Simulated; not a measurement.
# TaRu: an energy map of one atom

The task, for TaRu: map the energy of atom 2 (Ru) over a plane.

Computed with an electronic-structure code (DFT r2SCAN, scalar-relativistic, plane waves, PAW, unless a step's input says otherwise).

### Step 1. The starting structure

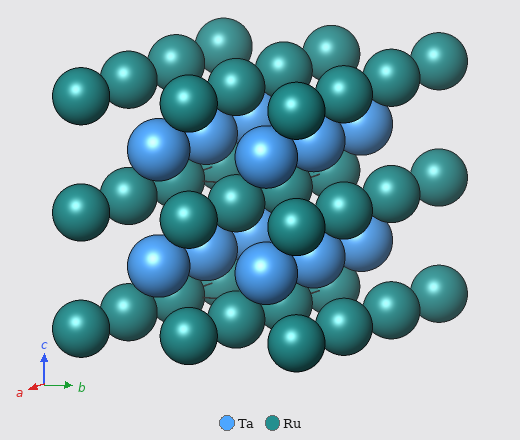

Start, viewed slightly off an axis; tantalum blue, ruthenium teal. 3×2×2 cells are drawn. Atoms on the faces are drawn again on the opposite ones.

As a file:

```
CELL_PARAMETERS angstrom
3.18700 0.00000 0.00000
0.00000 3.18700 0.00000
0.00000 0.00000 3.18700
ATOMIC_POSITIONS crystal
Ta 0.50000 0.50000 0.50000
Ru 0.00000 0.00000 0.00000
```

No relaxation comes first: the listed cell is the starting point.

### Step 2. Zero of energy

Reference values: F = -15835.6470 eV; pressure -7.60 GPa; largest force 0.000 eV/Å; gap on the mesh none (metal). It was computed beforehand with the settings of the runs below.

### Step 3. Next: an energy map of one atom

Atom 2 (Ru) is moved by p along (0.000, 1.000, 0.000) and q along (0.000, 0.000, 1.000) (Å), all else fixed; its images in the other cells move with it. Points alike by symmetry are run once.

### Step 4. Point p = -0.450, q = -0.450

input.yaml

```yaml
crystal:
  lattice:
    - [3.187, 0.0, 0.0]
    - [0.0, 3.187, 0.0]
    - [0.0, 0.0, 3.187]
  atoms:
    - { symbol: Ta, position: [0.5, 0.5, 0.5] }
    - { symbol: Ru, position: [0.0, -0.1411986194, -0.1411986194] }
basis:
  ecutwfc: 500
kpoints:
  mp_grid: { grid: [16, 16, 16] }
hamiltonian:
  xc: r2scan
scf:
  occupations: { method: gaussian, width: 0.15 }
output:
  forces: true
  stress: true
  eigenvalues: true
```

Run with:

```
$ dft run input.yaml --threads 1 --pin off --max-ram 2560MiB --backend cpu --events-out ev --progress --plain --runs-dir out
```

Log:

```text
Warning: RAYON_NUM_THREADS=1 ignored (pool sized by the plan → 1); use --threads N
Engine: dft, x86_64-unknown-linux-gnu
Pseudopotentials: kind: paw
Pseudopotential: Ta, paw, valence charge 13, recommended cutoff 500 eV (meta_gga), Ta.paw
Pseudopotential: Ru, paw, valence charge 16, recommended cutoff 500 eV (meta_gga), Ru.paw
Functional definition: r2SCAN
  parameter k0 = 0.174
  parameter k1 = 0.065
  parameter a1 = 4.9479
  exchange = r2scan_x(k0 = k0, k1 = k1, a1 = a1)
  correlation = r2scan_c
Crystal: 2 atoms, lattice volume = 32.370 Å³
Basis set: ecut = 500 eV, 799 PW (Γ), exchange–correlation on 96×96×96 points (64 copies of the dense FFT grid, shifted against one another)
Bands: 19, of which v1, the nominal top of the filled ones, is band 15 counted from 1 (14 counted from 0)
Symmetry: 4 space group operations
Space group: Amm2 (ITA 38), of the structure as read, at distance tolerance 3.2e-5 Å
k-points: 657 of 4096 (time reversal used)
Non-local potential: Ta, projectors of the file, l = 0: 3, l = 1: 2, l = 2: 2, l = 3: 1
Non-local potential: Ru, projectors of the file, l = 0: 3, l = 1: 2, l = 2: 2, l = 3: 1
PAW form: soft (Blöchl's): semilocal exchange-correlation on the pseudo side does not see the compensation charge
PAW frozen core: Ta, regenerated for the run's functional (the file was generated under x = pbe(κ = 0.804, μ = 0.2195149727645171), c = pbe(β = 0.06672455060314922))
PAW frozen core: Ru, regenerated for the run's functional (the file was generated under x = pbe(κ = 0.804, μ = 0.2195149727645171), c = pbe(β = 0.06672455060314922))
PAW one-centre angular grid: Ta, 590 points (default); XC on 160 Gauss nodes
PAW one-centre angular grid: Ru, 590 points (default); XC on 160 Gauss nodes
Initial density: superposition of atomic densities (neutral atoms: chi_scale 0, normalization atom), corrected by the library's trained network
Initial wavefunctions: pseudopotential atomic-orbital guess
Functional: x = r2scan, c = r2scan; τ floored in thin density (d = 2e-4 eV/Å³)
SCF iter   1: F=—  HF=-15834.282616 eV  |F-HF|=—  |Δ(HF+E_count)|=         —  Δρ=1.19e-2  dr2=4.25e-2  dr2_τ=6.02e-2  ethr=1.77e-3  ⟨swp⟩=5.2  Hψ=55592  notcnv=0
preconditioner: auto → none  [metal: Δε(μ)=0.003 eV  Ē_g=6.294 eV  σ=0.150 eV  W_gap=0.01  n_scr=6 (ndim 8)  ℏωp=23.5 eV  f_vac=0.000  D(μ)=2.54/eV (n_scr^D=26)  sad-step TF]
SCF iter   2: F=—  HF=-15834.308686 eV  |F-HF|=—  |Δ(HF+E_count)|=   2.61e-2  Δρ=6.64e-3  dr2=2.02e-2  dr2_τ=3.67e-3  ethr=1.47e-4  ⟨swp⟩=2.3  Hψ=26055  notcnv=0
SCF iter   3: F=—  HF=-15834.309346 eV  |F-HF|=—  |Δ(HF+E_count)|=   6.60e-4  Δρ=4.82e-3  dr2=7.85e-3  dr2_τ=9.82e-4  ethr=6.98e-5  ⟨swp⟩=2.1  Hψ=16404  notcnv=0
SCF iter   4: F=—  HF=-15834.309776 eV  |F-HF|=—  |Δ(HF+E_count)|=   4.30e-4  Δρ=2.19e-3  dr2=1.60e-3  dr2_τ=4.45e-5  ethr=2.71e-5  ⟨swp⟩=1.0  Hψ=12468  notcnv=0
SCF iter   5: F=—  HF=-15834.309965 eV  |F-HF|=—  |Δ(HF+E_count)|=   1.89e-4  Δρ=4.43e-4  dr2=4.96e-5  dr2_τ=3.53e-6  ethr=5.53e-6  ⟨swp⟩=2.3  Hψ=21542  notcnv=0
SCF iter   6: F=—  HF=-15834.310003 eV  |F-HF|=—  |Δ(HF+E_count)|=   3.85e-5  Δρ=1.09e-4  dr2=3.18e-6  dr2_τ=4.66e-7  ethr=1.71e-7  ⟨swp⟩=2.0  Hψ=21794  notcnv=0
SCF iter   7: F=—  HF=-15834.310005 eV  |F-HF|=—  |Δ(HF+E_count)|=   2.28e-6  Δρ=3.35e-5  dr2=4.00e-7  dr2_τ=1.42e-8  ethr=1.10e-8  ⟨swp⟩=2.3  Hψ=19087  notcnv=0
SCF iter   8: F=-15834.310005 eV  HF=-15834.310005 eV  |F-HF|=1.41e-9  |Δ(HF+E_count)|=   1.12e-7  Δρ=3.98e-6  dr2=3.63e-9  dr2_τ=6.96e-10  ethr=3.45e-10  ⟨swp⟩=5.6  Hψ=51373  notcnv=0
SCF 1 converged in 8 iterations: F = -15834.310005 eV  dr2 = 3.63e-9
SCF converged after 8 iterations
Free energy (F): -15834.310005 eV
Harris-Foulkes:  -15834.310005 eV  (|F-HF|=1.41e-9)
Internal energy: -15834.280740 eV  (E = F + TS)
E sigma→0 (E₀):  -15834.295373 eV
Entropy (-TS):   -0.029265 eV (-14.633 meV/atom)
Fermi energy:    20.820437 eV
--- Per-component energies (eV) ---
  E_band       = -217.324918
  E_kinetic    = 890.038982
  E_local      = -2130.248514  (includes V_loc(G=0)·N_el)
  E_nonlocal   = 362.008152
  E_hartree    = 737.156809
  E_xc         = -390.439636
  E_vxc        = -491.720199  (∫ρ·V_xc dr)
  E_paw        = -11904.248230  (= ΣΔE_a)
  E_vpaw       = -352.070548  (= ΣTr[D̂ρ^β])
  E_aug_tail   = 0.000174  (compensation charges beyond the density's cutoff)
  E_vtau       = 30.352636  (kinetic-family band-sum trace: ∫τ·v_τ [+ j·A + Jᵃ·Aᵃ] dr)
  E_ewald      = -3397.481242
  E_core_change = -1.067236  (= ΣΔE_core)
  E_smearing   = -0.029265  (= −TS)
  E_closure    = -0.000000  (closes the sum)
  Σ components = -15834.310005   (vs F -15834.310005, Δ=0.00e0)
--- Forces (eV/Å), atoms counted from 1 ---
  atom   1  Ta     0.00000000    -3.73264056    -3.73264056
  atom   2  Ru     0.00000000     3.73264769     3.73264769
  max |Σ_I F_I| component: 7.13e-6 eV/Å
--- Stress (GPa, compression-positive) ---
       42.201759       0.000000       0.000000
        0.000000      18.349925      15.137209
        0.000000      15.137209      18.349925
  P = ⅓ Tr σ = 26.3005 GPa (263.005 kbar)
--- Band table (eV; the first three rows and the last of 657) ---
  k-point 0: bands = ["-54.3522", "-49.1950", "-23.7622", "-23.7260", "-23.4603", "-15.0005", "-14.9954", "-14.9872", "12.0737", "14.3515", "15.4288", "17.2537", "18.8142", "19.1156", "20.1248", "22.4783", "23.4277", "24.3972", "26.6951"]
  k-point 1: bands = ["-54.3518", "-49.1948", "-23.7611", "-23.7277", "-23.4625", "-15.0113", "-14.9961", "-14.9880", "12.1630", "14.3841", "15.4756", "17.2505", "18.7769", "19.0850", "20.1505", "22.3473", "23.3955", "24.4714", "26.5014"]
  k-point 2: bands = ["-54.3505", "-49.1941", "-23.7580", "-23.7326", "-23.4685", "-15.0469", "-14.9929", "-14.9903", "12.4258", "14.4715", "15.6162", "17.2426", "18.6637", "18.9976", "20.2260", "22.0580", "23.2900", "24.5862", "26.1389"]
  k-point 656: bands = ["-54.3127", "-49.1765", "-23.8868", "-23.8756", "-23.5547", "-15.2583", "-15.1980", "-15.1770", "16.7759", "16.8185", "16.9001", "17.8932", "18.8894", "19.0038", "20.4818", "20.5824", "25.1184", "25.3349", "26.2104"]
```

Wall time 45 s (1 thread of Intel Xeon Platinum 8488C (Sapphire Rapids), shared host); peak memory 0.86 GiB.

### Step 5. At p = -0.450, q = 0.000

Changes to input.yaml since step 4:

```diff
@@ -7,3 +7,3 @@
     - { symbol: Ta, position: [0.5, 0.5, 0.5] }
-    - { symbol: Ru, position: [0.0, -0.1411986194, -0.1411986194] }
+    - { symbol: Ru, position: [0.0, -0.1411986194, 0.0] }
 basis:
```

Run with:

```
$ dft run input.yaml --threads 1 --pin off --max-ram 2560MiB --backend cpu --events-out ev --progress --plain --runs-dir out
```

Log:

```text
Warning: RAYON_NUM_THREADS=1 ignored (pool sized by the plan → 1); use --threads N
[... 10 set-up lines as earlier in the session ...]
Crystal: 2 atoms, lattice volume = 32.370 Å³
Basis set: ecut = 500 eV, 799 PW (Γ), exchange–correlation on 96×96×96 points (64 copies of the dense FFT grid, shifted against one another)
Bands: 19, of which v1, the nominal top of the filled ones, is band 15 counted from 1 (14 counted from 0)
Symmetry: 8 space group operations
Space group: P4mm (ITA 99), of the structure as read, at distance tolerance 3.2e-5 Å
k-points: 405 of 4096 (time reversal used)
[... 10 set-up lines as earlier in the session ...]
SCF iter   1: F=—  HF=-15835.171481 eV  |F-HF|=—  |Δ(HF+E_count)|=         —  Δρ=1.42e-2  dr2=6.27e-2  dr2_τ=4.39e-2  ethr=1.77e-3  ⟨swp⟩=5.2  Hψ=34354  notcnv=0
preconditioner: auto → none  [metal: Δε(μ)=0.010 eV  Ē_g=5.971 eV  σ=0.150 eV  W_gap=0.04  n_scr=6 (ndim 8)  ℏωp=23.5 eV  f_vac=0.000  D(μ)=2.15/eV (n_scr^D=26)  sad-step TF]
SCF iter   2: F=—  HF=-15835.193285 eV  |F-HF|=—  |Δ(HF+E_count)|=   2.18e-2  Δρ=8.08e-3  dr2=2.96e-2  dr2_τ=6.37e-3  ethr=2.16e-4  ⟨swp⟩=2.0  Hψ=14991  notcnv=0
SCF iter   3: F=—  HF=-15835.192093 eV  |F-HF|=—  |Δ(HF+E_count)|=   1.19e-3  Δρ=4.66e-3  dr2=3.69e-3  dr2_τ=5.22e-4  ethr=1.02e-4  ⟨swp⟩=1.9  Hψ=9359  notcnv=0
SCF iter   4: F=—  HF=-15835.193126 eV  |F-HF|=—  |Δ(HF+E_count)|=   1.03e-3  Δρ=1.35e-3  dr2=3.88e-4  dr2_τ=2.99e-5  ethr=1.27e-5  ⟨swp⟩=2.3  Hψ=11327  notcnv=0
SCF iter   5: F=—  HF=-15835.193242 eV  |F-HF|=—  |Δ(HF+E_count)|=   1.16e-4  Δρ=2.63e-4  dr2=9.72e-6  dr2_τ=2.03e-6  ethr=1.34e-6  ⟨swp⟩=2.1  Hψ=10748  notcnv=0
SCF iter   6: F=—  HF=-15835.193255 eV  |F-HF|=—  |Δ(HF+E_count)|=   1.33e-5  Δρ=1.41e-4  dr2=8.34e-6  dr2_τ=5.58e-7  ethr=3.35e-8  ⟨swp⟩=2.9  Hψ=13825  notcnv=0
SCF iter   7: F=—  HF=-15835.193255 eV  |F-HF|=—  |Δ(HF+E_count)|=   2.59e-7  Δρ=2.77e-5  dr2=3.48e-7  dr2_τ=1.09e-8  ethr=2.87e-8  ⟨swp⟩=1.0  Hψ=7746  notcnv=0
SCF iter   8: F=-15835.193255 eV  HF=-15835.193255 eV  |F-HF|=4.43e-9  |Δ(HF+E_count)|=  6.60e-10  Δρ=3.88e-6  dr2=7.01e-9  dr2_τ=8.21e-10  ethr=3.45e-10  ⟨swp⟩=5.0  Hψ=28578  notcnv=0
the search or the solves at the SCF's close seem to have found levels that the self-consistency loop had missed (the run counts 3). By its estimate they hold under 1e-12 electrons; where the run keeps them, the occupations were computed again with them
SCF 1 converged in 8 iterations: F = -15835.193255 eV  dr2 = 7.01e-9
SCF converged after 8 iterations
Free energy (F): -15835.193255 eV
Harris-Foulkes:  -15835.193255 eV  (|F-HF|=4.43e-9)
Internal energy: -15835.169606 eV  (E = F + TS)
E sigma→0 (E₀):  -15835.181431 eV
Entropy (-TS):   -0.023649 eV (-11.824 meV/atom)
Fermi energy:    20.849425 eV
--- Per-component energies (eV) ---
  E_band       = -216.828730
  E_kinetic    = 884.016020
  E_local      = -2038.619938  (includes V_loc(G=0)·N_el)
  E_nonlocal   = 359.085460
  E_hartree    = 694.248455
  E_xc         = -389.248745
  E_vxc        = -489.953711  (∫ρ·V_xc dr)
  E_paw        = -11902.720145  (= ΣΔE_a)
  E_vpaw       = -350.038137  (= ΣTr[D̂ρ^β])
  E_aug_tail   = 0.000160  (compensation charges beyond the density's cutoff)
  E_vtau       = 30.182119  (kinetic-family band-sum trace: ∫τ·v_τ [+ j·A + Jᵃ·Aᵃ] dr)
  E_ewald      = -3440.863638
  E_core_change = -1.067236  (= ΣΔE_core)
  E_smearing   = -0.023649  (= −TS)
  E_closure    = 0.000000  (closes the sum)
  Σ components = -15835.193255   (vs F -15835.193255, Δ=0.00e0)
--- Forces (eV/Å), atoms counted from 1 ---
  atom   1  Ta     0.00000000    -1.92240452     0.00000000
  atom   2  Ru     0.00000000     1.92238507     0.00000000
  max |Σ_I F_I| component: 1.94e-5 eV/Å
--- Stress (GPa, compression-positive) ---
       12.494162      -0.000000       0.000000
       -0.000000      -5.517089       0.000000
        0.000000       0.000000      12.494162
  P = ⅓ Tr σ = 6.4904 GPa (64.904 kbar)
--- Band table (eV; the first three rows and the last of 405) ---
  k-point 0: bands = ["-54.3861", "-49.3424", "-23.6613", "-23.6613", "-23.5340", "-15.1015", "-15.0712", "-15.0712", "11.9219", "14.4269", "15.4988", "17.6738", "18.9299", "18.9299", "20.4777", "22.8316", "24.2911", "24.2911", "25.8326"]
  k-point 1: bands = ["-54.3856", "-49.3423", "-23.6650", "-23.6600", "-23.5339", "-15.1007", "-15.0839", "-15.0724", "12.0127", "14.4948", "15.5164", "17.6610", "18.8931", "18.9337", "20.4391", "22.7882", "24.3102", "24.3510", "25.5027"]
  k-point 2: bands = ["-54.3842", "-49.3418", "-23.6754", "-23.6564", "-23.5337", "-15.1232", "-15.0951", "-15.0759", "12.2802", "14.6882", "15.5714", "17.6298", "18.7648", "18.9385", "20.3539", "22.7299", "24.3506", "24.4288", "24.8187"]
  k-point 404: bands = ["-54.3574", "-49.3092", "-23.7646", "-23.7646", "-23.6215", "-15.3706", "-15.3211", "-15.3211", "16.7723", "16.7723", "16.9445", "18.0883", "18.5464", "18.5464", "20.5737", "20.6520", "25.3451", "25.5122", "27.4241"]
```

Run time: 33 s. Hardware: 1 thread of Intel Xeon Platinum 8488C (Sapphire Rapids), shared host; peak memory 0.71 GiB.

### Step 6. p = -0.450, q = -0.225

Changes to input.yaml since step 5:

```diff
@@ -7,3 +7,3 @@
     - { symbol: Ta, position: [0.5, 0.5, 0.5] }
-    - { symbol: Ru, position: [0.0, -0.1411986194, 0.0] }
+    - { symbol: Ru, position: [0.0, -0.1411986194, -0.0705993097] }
 basis:
@@ -20 +20,5 @@
   eigenvalues: true
+  write_density: true
+  write_potential: true
+  elf: true
+  volumetric_format: npy
```

Run with:

```
$ dft run input.yaml --threads 1 --pin off --max-ram 2560MiB --backend cpu --events-out ev --progress --plain --runs-dir out
```

Log:

```text
Warning: RAYON_NUM_THREADS=1 ignored (pool sized by the plan → 1); use --threads N
[... 10 set-up lines as earlier in the session ...]
Crystal: 2 atoms, lattice volume = 32.370 Å³
Basis set: ecut = 500 eV, 799 PW (Γ), exchange–correlation on 96×96×96 points (64 copies of the dense FFT grid, shifted against one another)
Bands: 19, of which v1, the nominal top of the filled ones, is band 15 counted from 1 (14 counted from 0)
Symmetry: 2 space group operations
Space group: Pm (ITA 6), of the structure as read, at distance tolerance 3.2e-5 Å
k-points: 1170 of 4096 (time reversal used)
[... 10 set-up lines as earlier in the session ...]
SCF iter   1: F=—  HF=-15834.938770 eV  |F-HF|=—  |Δ(HF+E_count)|=         —  Δρ=1.38e-2  dr2=6.31e-2  dr2_τ=4.76e-2  ethr=1.77e-3  ⟨swp⟩=5.2  Hψ=99184  notcnv=0
preconditioner: auto → none  [metal: Δε(μ)=0.002 eV  Ē_g=6.054 eV  σ=0.150 eV  W_gap=0.01  n_scr=6 (ndim 8)  ℏωp=23.5 eV  f_vac=0.000  D(μ)=2.43/eV (n_scr^D=26)  sad-step TF]
SCF iter   2: F=—  HF=-15834.960908 eV  |F-HF|=—  |Δ(HF+E_count)|=   2.21e-2  Δρ=7.85e-3  dr2=2.94e-2  dr2_τ=6.35e-3  ethr=2.17e-4  ⟨swp⟩=1.9  Hψ=43419  notcnv=0
SCF iter   3: F=—  HF=-15834.959741 eV  |F-HF|=—  |Δ(HF+E_count)|=   1.17e-3  Δρ=4.24e-3  dr2=3.47e-3  dr2_τ=5.06e-4  ethr=1.01e-4  ⟨swp⟩=2.0  Hψ=28750  notcnv=0
SCF iter   4: F=—  HF=-15834.960703 eV  |F-HF|=—  |Δ(HF+E_count)|=   9.62e-4  Δρ=1.38e-3  dr2=3.84e-4  dr2_τ=3.31e-5  ethr=1.20e-5  ⟨swp⟩=2.1  Hψ=38790  notcnv=0
SCF iter   5: F=—  HF=-15834.960873 eV  |F-HF|=—  |Δ(HF+E_count)|=   1.71e-4  Δρ=2.81e-4  dr2=1.31e-5  dr2_τ=2.39e-6  ethr=1.32e-6  ⟨swp⟩=2.0  Hψ=30135  notcnv=0
SCF iter   6: F=—  HF=-15834.960890 eV  |F-HF|=—  |Δ(HF+E_count)|=   1.67e-5  Δρ=1.30e-4  dr2=6.88e-6  dr2_τ=4.53e-7  ethr=4.50e-8  ⟨swp⟩=2.3  Hψ=34360  notcnv=0
SCF iter   7: F=—  HF=-15834.960890 eV  |F-HF|=—  |Δ(HF+E_count)|=   4.41e-7  Δρ=2.37e-5  dr2=2.32e-7  dr2_τ=7.37e-9  ethr=2.37e-8  ⟨swp⟩=1.8  Hψ=29522  notcnv=0
SCF iter   8: F=-15834.960890 eV  HF=-15834.960890 eV  |F-HF|=2.50e-9  |Δ(HF+E_count)|=   1.62e-8  Δρ=4.53e-6  dr2=7.71e-9  dr2_τ=9.89e-10  ethr=3.45e-10  ⟨swp⟩=8.8  Hψ=132084  notcnv=0
SCF 1 converged in 8 iterations: F = -15834.960890 eV  dr2 = 7.71e-9
SCF converged after 8 iterations
Free energy (F): -15834.960890 eV
Harris-Foulkes:  -15834.960890 eV  (|F-HF|=2.50e-9)
Internal energy: -15834.933371 eV  (E = F + TS)
E sigma→0 (E₀):  -15834.947131 eV
Entropy (-TS):   -0.027519 eV (-13.760 meV/atom)
Fermi energy:    20.834143 eV
--- Per-component energies (eV) ---
  E_band       = -216.846425
  E_kinetic    = 885.637934
  E_local      = -2062.705151  (includes V_loc(G=0)·N_el)
  E_nonlocal   = 359.869309
  E_hartree    = 705.557119
  E_xc         = -389.561290
  E_vxc        = -490.428589  (∫ρ·V_xc dr)
  E_paw        = -11903.121804  (= ΣΔE_a)
  E_vpaw       = -350.571363  (= ΣTr[D̂ρ^β])
  E_aug_tail   = 0.000169  (compensation charges beyond the density's cutoff)
  E_vtau       = 30.234428  (kinetic-family band-sum trace: ∫τ·v_τ [+ j·A + Jᵃ·Aᵃ] dr)
  E_ewald      = -3429.542421
  E_core_change = -1.067236  (= ΣΔE_core)
  E_smearing   = -0.027519  (= −TS)
  E_closure    = -0.000000  (closes the sum)
  Σ components = -15834.960890   (vs F -15834.960890, Δ=0.00e0)
--- Forces (eV/Å), atoms counted from 1 ---
  atom   1  Ta     0.00000000    -2.38902060    -2.02331933
  atom   2  Ru     0.00000000     2.38894577     2.02338010
  max |Σ_I F_I| component: 7.48e-5 eV/Å
--- Stress (GPa, compression-positive) ---
       19.888510       0.000000       0.000000
        0.000000       0.221761       7.944712
        0.000000       7.944709      14.918029
  P = ⅓ Tr σ = 11.6761 GPa (116.761 kbar)
--- Band table (eV; the first three rows and the last of 1170) ---
  k-point 0: bands = ["-54.3799", "-49.2872", "-23.6882", "-23.6806", "-23.5176", "-15.0656", "-15.0360", "-15.0331", "11.9627", "14.4555", "15.4165", "17.5687", "18.8690", "18.9817", "20.5175", "22.5818", "24.0102", "24.3145", "26.1016"]
  k-point 1: bands = ["-54.3794", "-49.2870", "-23.6909", "-23.6794", "-23.5187", "-15.0649", "-15.0485", "-15.0343", "12.0532", "14.5156", "15.4403", "17.5593", "18.8297", "18.9760", "20.5027", "22.5088", "23.9885", "24.3759", "25.8360"]
  k-point 2: bands = ["-54.3780", "-49.2865", "-23.6985", "-23.6759", "-23.5216", "-15.0877", "-15.0590", "-15.0374", "12.3194", "14.6828", "15.5161", "17.5360", "18.7021", "18.9557", "20.4665", "22.3773", "23.8801", "24.4581", "25.3476"]
  k-point 1169: bands = ["-54.3489", "-49.2568", "-23.8034", "-23.7880", "-23.6079", "-15.3286", "-15.2801", "-15.2683", "16.7865", "16.8053", "16.9553", "18.0347", "18.6036", "18.6809", "20.5210", "20.6252", "25.3328", "25.4612", "26.9511"]
```

Wall time 1.7 min (1 thread of Intel Xeon Platinum 8488C (Sapphire Rapids), shared host); peak memory 1.2 GiB.

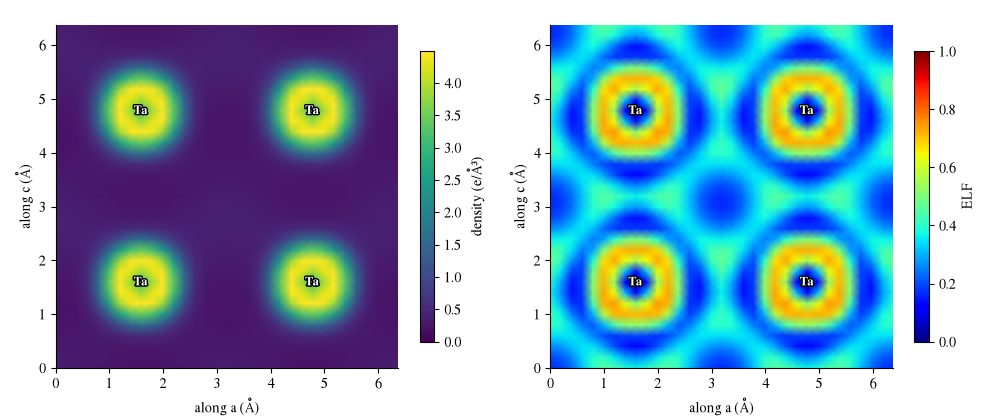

Density (left) and ELF (right) in a lattice plane of the grid's cell (edges 3.19 and 3.19 Å, at 0.500 of the third edge), which holds Ta. Only atoms in the plane are labelled. Both are smooth fields of the valence electrons: close to the nuclei they are not physical.

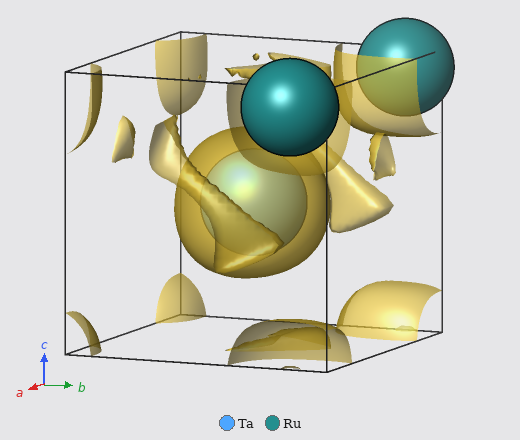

Surface of ELF = 0.45, drawn in one cell.

Maxima of ELF outside the ion cores: 0.51 on the Ru–Ru line, 1.7 Å from Ru; 0.51 between the atoms, 1.7 Å from Ru.

(Part 1 of 2 ends here.)
